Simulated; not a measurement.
# AlSi3H9: single points with varied inputs

Aim: run AlSi3H9 under a spread of inputs, and see what each costs and gives.

Computed with an electronic-structure code, Gaussian basis. Level: the settings change from run to run.

## Step 1: The molecule

An earlier PBE0-D4 in a triple-zeta def2 set relaxation fixed the geometry.

SMILES `[AlH2][SiH2][SiH2][SiH3]`, 13 atoms, charge 0, spin multiplicity 1.

Atoms are counted from 1 here; the program's logs count them from 0.

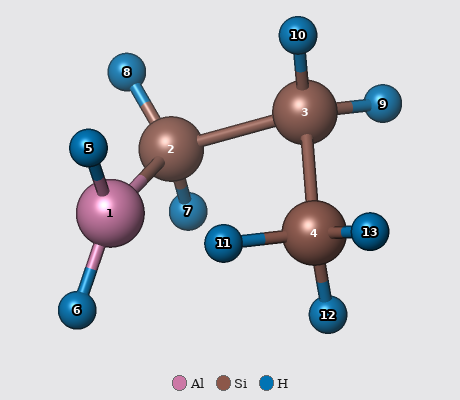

The geometry (aluminium pink, silicon brown, hydrogen blue); atoms are numbered from 1 in the order of the file.

## Step 2: rPW86-PBE/cc-pVTZ

Set apart from the defaults: unrestricted orbitals.

in.yaml reads:

```yaml
crystal:
  periodic: [false, false, false]
  atoms:
    - {symbol: Al, position_ang: [-0.964147, 1.082832, -1.372260]}
    - {symbol: Si, position_ang: [0.512999, -0.890156, -1.457791]}
    - {symbol: Si, position_ang: [1.399628, -0.638864, 0.690022]}
    - {symbol: Si, position_ang: [-0.571279, 0.163754, 1.652685]}
    - {symbol: H, position_ang: [-0.243653, 2.500251, -1.386307]}
    - {symbol: H, position_ang: [-2.531956, 0.954044, -1.588939]}
    - {symbol: H, position_ang: [-0.194372, -2.202712, -1.491728]}
    - {symbol: H, position_ang: [1.585450, -0.907451, -2.492361]}
    - {symbol: H, position_ang: [1.933844, -1.811747, 1.433883]}
    - {symbol: H, position_ang: [2.389311, 0.472235, 0.745133]}
    - {symbol: H, position_ang: [-1.136538, 1.147272, 0.624927]}
    - {symbol: H, position_ang: [-1.627893, -0.874860, 1.758256]}
    - {symbol: H, position_ang: [-0.530995, 0.970702, 2.899280]}
basis:
  gaussian: {orbitals: cc-pVTZ}
magnetization: {spin_polarized: true, initial_magnetization: 0}
hamiltonian: {xc: {name: rPW86-PBE}}
output: {forces: true}
```

Run with:

```bash
dft run in.yaml --threads 4 --pin off --events-out ev --progress --plain --max-ram 10444MiB
```

The program printed (excerpt; [...] marks lines left out):

```text
Functional definition: rPW86-PBE
  name "rPW86-PBE"
  cite "Murray, Lee & Langreth, J. Chem. Theory Comput. 5, 2754 (2009) doi:10.1021/ct900365q"
  cite "Perdew, Burke & Ernzerhof, Phys. Rev. Lett. 77, 3865 (1996) doi:10.1103/PhysRevLett.77.3865"
  parent pbe
[...]
1638 factors; their error is unknown
[...]
mean field -30409.51772009 eV, -1117.5291639020 hartree, gradient 2.4e-5 eV, S^2 0.000000; 0 other end points of the search recorded, 0 dependent functions left out
[...]
reference -30409.51787446 eV, -1117.5291695748 hartree; 32, 32 occupied and 230, 230 virtual orbitals, 1638 factors
Total energy: -30409.51787446 eV, -1117.5291695748 hartree
Atom 0 at    -0.964147     1.082832    -1.372260 Å, force    -0.067021     0.075058    -0.095994 eV/Å
Atom 1 at     0.512999    -0.890156    -1.457791 Å, force    -0.042294     0.011391    -0.153746 eV/Å
Atom 2 at     1.399628    -0.638864     0.690022 Å, force     0.134583    -0.060501     0.038386 eV/Å
Atom 3 at    -0.571279     0.163754     1.652685 Å, force    -0.043086     0.025968     0.161739 eV/Å
Atom 4 at    -0.243653     2.500251    -1.386307 Å, force     0.021179     0.060383    -0.010564 eV/Å
Atom 5 at    -2.531956     0.954044    -1.588939 Å, force    -0.064021     0.006576    -0.017114 eV/Å
Atom 6 at    -0.194372    -2.202712    -1.491728 Å, force    -0.043076    -0.114148    -0.015823 eV/Å
Atom 7 at     1.585450    -0.907451    -2.492361 Å, force     0.088128    -0.020080    -0.091878 eV/Å
Atom 8 at     1.933844    -1.811747     1.433883 Å, force     0.060479    -0.092670     0.077932 eV/Å
Atom 9 at     2.389311     0.472235     0.745133 Å, force     0.095461     0.077955     0.015720 eV/Å
Atom 10 at    -1.136538     1.147272     0.624927 Å, force    -0.032315     0.041346    -0.049130 eV/Å
Atom 11 at    -1.627893    -0.874860     1.758256 Å, force    -0.092883    -0.077337     0.022899 eV/Å
Atom 12 at    -0.530995     0.970702     2.899280 Å, force    -0.015135     0.066060     0.117573 eV/Å
Dipole moment:     0.096097    -0.130671     0.264585 e Å
```

Wall time 17 s (4 threads of Arm Neoverse V1, shared host); peak memory 0.62 GiB.

Largest force 0.169 eV/Å, dipole 1.49 D, ⟨S²⟩ 0.000.

## Step 3: SPW92/def2-TZVP

This run has finite nuclei.

Changes to in.yaml since step 2:

```diff
@@ -17,5 +17,3 @@
 basis:
-  gaussian: {orbitals: cc-pVTZ}
-magnetization: {spin_polarized: true, initial_magnetization: 0}
-hamiltonian: {xc: {name: rPW86-PBE}}
-output: {forces: true}
+  gaussian: {orbitals: def2-TZVP, nuclear_model: gaussian}
+hamiltonian: {xc: {name: SPW92}}
```

Same command.

The program printed:

```text
Functional definition: SPW92
  name "SPW92"
  cite "Dirac, Proc. Camb. Phil. Soc. 26, 376 (1930) doi:10.1017/S0305004100016108"
  cite "Slater, Phys. Rev. 81, 385 (1951) doi:10.1103/PhysRev.81.385"
  cite "Perdew & Wang, Phys. Rev. B 45, 13244 (1992) doi:10.1103/PhysRevB.45.13244"
  exchange = slater_x
  correlation = pw_c
1411 factors; their error is unknown
mean field evaluation 1: about -30248.3936 eV, gradient 2.5e1 eV
mean field evaluation 2: about -30249.4389 eV, gradient 2.1e1 eV
mean field evaluation 4: about -30251.0694 eV, gradient 1.2e0 eV
mean field evaluation 8: about -30251.0727 eV, gradient 2.7e-2 eV
mean field -30251.05250216 eV, -1111.7056745545 hartree, gradient 6.8e-5 eV, S^2 0.000000; 0 other end points of the search recorded, 0 dependent functions left out
reference -30251.05255827 eV, -1111.7056766164 hartree; 32, 32 occupied and 170, 170 virtual orbitals, 1411 factors
Total energy: -30251.05255827 eV, -1111.7056766164 hartree
```

Wall time 1.2 s (4 threads of Arm Neoverse V1, shared host); peak memory 0.27 GiB.

## Step 4: PBEsol/6-31G*

This run has charge -1, multiplicity 2, D3(BJ) dispersion.

Changes to in.yaml since step 3:

```diff
@@ -17,3 +17,5 @@
 basis:
-  gaussian: {orbitals: def2-TZVP, nuclear_model: gaussian}
-hamiltonian: {xc: {name: SPW92}}
+  gaussian: {orbitals: "6-31G*"}
+total_charge: -1
+magnetization: {spin_polarized: true, initial_magnetization: 1}
+hamiltonian: {xc: {name: PBEsol}, dispersion: d3bj}
```

Same command.

The program printed:

```text
Functional definition: PBEsol
  name "PBEsol"
  cite "Perdew et al., Phys. Rev. Lett. 100, 136406 (2008) doi:10.1103/PhysRevLett.100.136406"
  cite "Perdew, Burke & Ernzerhof, Phys. Rev. Lett. 77, 3865 (1996) doi:10.1103/PhysRevLett.77.3865"
  parent pbesol
  exchange = pbesol_x
  correlation = pbesol_c
1226 factors; their error is unknown
mean field evaluation 1: about -30297.6731 eV, gradient 1.2e1 eV
mean field evaluation 2: about -30297.0850 eV, gradient 1.3e1 eV
mean field evaluation 4: about -30299.0922 eV, gradient 7.9e-1 eV
mean field evaluation 8: about -30299.0961 eV, gradient 4.1e-2 eV
mean field evaluation 16: about -30298.9902 eV, gradient 7.5e-5 eV
mean field evaluation 32: about -30298.4111 eV, gradient 2.0e0 eV
mean field -30298.99022156 eV, -1113.4673532491 hartree, gradient 7.5e-5 eV, S^2 0.752641; 4 other end points of the search recorded, 0 dependent functions left out
reference -30298.99027967 eV, -1113.4673553845 hartree; 33, 32 occupied and 61, 62 virtual orbitals, 1226 factors
Total energy: -30299.16907779 eV, -1113.4739260942 hartree
```

It took 3.3 s on 4 threads of Arm Neoverse V1, shared host.

⟨S²⟩ 0.753.

## Step 5: B2GP-PLYP/ANO-RCC-VTZP

Set apart from the defaults: charge -1, multiplicity 2, atoms shaken by 0.03 Å, relativity set to none.

in.yaml reads:

```yaml
crystal:
  periodic: [false, false, false]
  atoms:
    - {symbol: Al, position_ang: [-0.975668, 1.085384, -1.380423]}
    - {symbol: Si, position_ang: [0.584192, -0.878310, -1.415031]}
    - {symbol: Si, position_ang: [1.368594, -0.665629, 0.693081]}
    - {symbol: Si, position_ang: [-0.557451, 0.186530, 1.625937]}
    - {symbol: H, position_ang: [-0.262687, 2.519591, -1.386005]}
    - {symbol: H, position_ang: [-2.543396, 0.933698, -1.591155]}
    - {symbol: H, position_ang: [-0.187003, -2.225891, -1.462284]}
    - {symbol: H, position_ang: [1.587550, -0.937560, -2.510403]}
    - {symbol: H, position_ang: [1.902658, -1.845141, 1.438850]}
    - {symbol: H, position_ang: [2.460345, 0.488445, 0.772505]}
    - {symbol: H, position_ang: [-1.141273, 1.128683, 0.576344]}
    - {symbol: H, position_ang: [-1.631450, -0.859926, 1.810994]}
    - {symbol: H, position_ang: [-0.479883, 0.971779, 2.908767]}
basis:
  gaussian: {orbitals: ANO-RCC-VTZP}
total_charge: -1
magnetization: {spin_polarized: true, initial_magnetization: 1}
hamiltonian: {xc: {name: B2GP-PLYP}, pseudopotentials: {relativity: none}}
```

The command is unchanged.

The program printed (excerpt; [...] marks lines left out):

```text
Functional definition: B2GP-PLYP
  name "B2GP-PLYP"
  cite "Karton, Tarnopolsky, Lamère, Schatz & Martin, J. Phys. Chem. A 112, 12868 (2008) doi:10.1021/jp801805p"
  cite "Becke, Phys. Rev. A 38, 3098 (1988) doi:10.1103/PhysRevA.38.3098"
  cite "Lee, Yang & Parr, Phys. Rev. B 37, 785 (1988) doi:10.1103/PhysRevB.37.785"
[...]
1535 factors; integrals over basis functions are off by at most 1.2e-3 eV
[...]
mean field -30339.89003626 eV, -1114.9703937163 hartree, gradient 9.8e-6 eV, S^2 0.757180; 6 other end points of the search recorded, 0 dependent functions left out
20 core orbitals not correlated: weight in the atoms' cores, before any rotation towards them, 1.000 or more for the frozen orbitals, at most 0.000 for the correlated occupied ones
reference -30339.89019913 eV, -1114.9703997018 hartree; 13, 12 occupied and 229, 230 virtual orbitals, 1535 factors
second order -16.17469738 eV of doubles, -0.00000000 eV of singles
WARN: the results are in doubt because the basis set is contracted for relativity, which is off
Total energy: -30345.71309019 eV, -1115.1843870013 hartree
In doubt: the basis set is contracted for relativity, which is off
```

Run time: 58 s. Hardware: 4 threads of Arm Neoverse V1, shared host; peak memory 1.2 GiB.

⟨S²⟩ 0.757. The log holds a warning on this run.

## Step 6: PBEsol/6-31G*

Options: charge -1, multiplicity 2, atoms shaken by 0.08 Å, D4 dispersion.

in.yaml reads:

```yaml
crystal:
  periodic: [false, false, false]
  atoms:
    - {symbol: Al, position_ang: [-1.012936, 1.111752, -1.253127]}
    - {symbol: Si, position_ang: [0.466387, -0.797995, -1.448626]}
    - {symbol: Si, position_ang: [1.418347, -0.646877, 0.573359]}
    - {symbol: Si, position_ang: [-0.646136, 0.130835, 1.682137]}
    - {symbol: H, position_ang: [-0.233568, 2.548216, -1.441873]}
    - {symbol: H, position_ang: [-2.324875, 1.088375, -1.398728]}
    - {symbol: H, position_ang: [-0.269244, -2.205227, -1.661338]}
    - {symbol: H, position_ang: [1.515762, -1.001327, -2.424388]}
    - {symbol: H, position_ang: [2.051903, -1.869837, 1.432217]}
    - {symbol: H, position_ang: [2.402740, 0.600036, 0.679619]}
    - {symbol: H, position_ang: [-1.258592, 1.142987, 0.695426]}
    - {symbol: H, position_ang: [-1.576513, -0.959025, 1.687080]}
    - {symbol: H, position_ang: [-0.478447, 0.907807, 2.848581]}
basis:
  gaussian: {orbitals: "6-31G*"}
total_charge: -1
magnetization: {spin_polarized: true, initial_magnetization: 1}
hamiltonian: {xc: {name: PBEsol}, dispersion: d4}
output: {forces: true}
```

Launched as before.

The program printed (excerpt; [...] marks lines left out):

```text
Functional definition: PBEsol
  name "PBEsol"
  cite "Perdew et al., Phys. Rev. Lett. 100, 136406 (2008) doi:10.1103/PhysRevLett.100.136406"
  cite "Perdew, Burke & Ernzerhof, Phys. Rev. Lett. 77, 3865 (1996) doi:10.1103/PhysRevLett.77.3865"
  parent pbesol
[...]
1226 factors; their error is unknown
[...]
mean field -30297.53640036 eV, -1113.4139263056 hartree, gradient 2.0e-5 eV, S^2 0.752266; 5 other end points of the search recorded, 0 dependent functions left out
[...]
reference -30297.53645847 eV, -1113.4139284409 hartree; 33, 32 occupied and 61, 62 virtual orbitals, 1226 factors
Total energy: -30297.69371012 eV, -1113.4197073324 hartree
Atom 0 at    -1.012936     1.111752    -1.253127 Å, force     6.412719     0.789866    -0.594581 eV/Å
Atom 1 at     0.466387    -0.797995    -1.448626 Å, force    -1.974318    -0.911216    -1.018196 eV/Å
[...]
Atom 3 at    -0.646136     0.130835     1.682137 Å, force     2.034286    -0.431817    -1.517986 eV/Å
Atom 4 at    -0.233568     2.548216    -1.441873 Å, force     0.004830    -0.103995     0.097839 eV/Å
Atom 5 at    -2.324875     1.088375    -1.398728 Å, force    -6.581559    -0.291163    -0.698415 eV/Å
Atom 6 at    -0.269244    -2.205227    -1.661338 Å, force     0.402241     0.845186     0.485034 eV/Å
Atom 7 at     1.515762    -1.001327    -2.424388 Å, force     1.015510     0.073770    -0.903787 eV/Å
Atom 8 at     2.051903    -1.869837     1.432217 Å, force    -0.359277     0.945058    -0.486830 eV/Å
Atom 9 at     2.402740     0.600036     0.679619 Å, force    -0.523966    -0.813057    -0.051944 eV/Å
Atom 10 at    -1.258592     1.142987     0.695426 Å, force     0.019707     0.066886    -0.225076 eV/Å
Atom 11 at    -1.576513    -0.959025     1.687080 Å, force    -1.035219    -1.053528     0.379163 eV/Å
Atom 12 at    -0.478447     0.907807     2.848581 Å, force     0.120155     0.716095     2.046744 eV/Å
Dipole moment:     0.305582    -0.490288     0.836287 e Å
```

Run time: 3.7 s. Hardware: 4 threads of Arm Neoverse V1, shared host.

Largest force 6.625 eV/Å, ⟨S²⟩ 0.752.

(Part 1 of 2 ends here.)
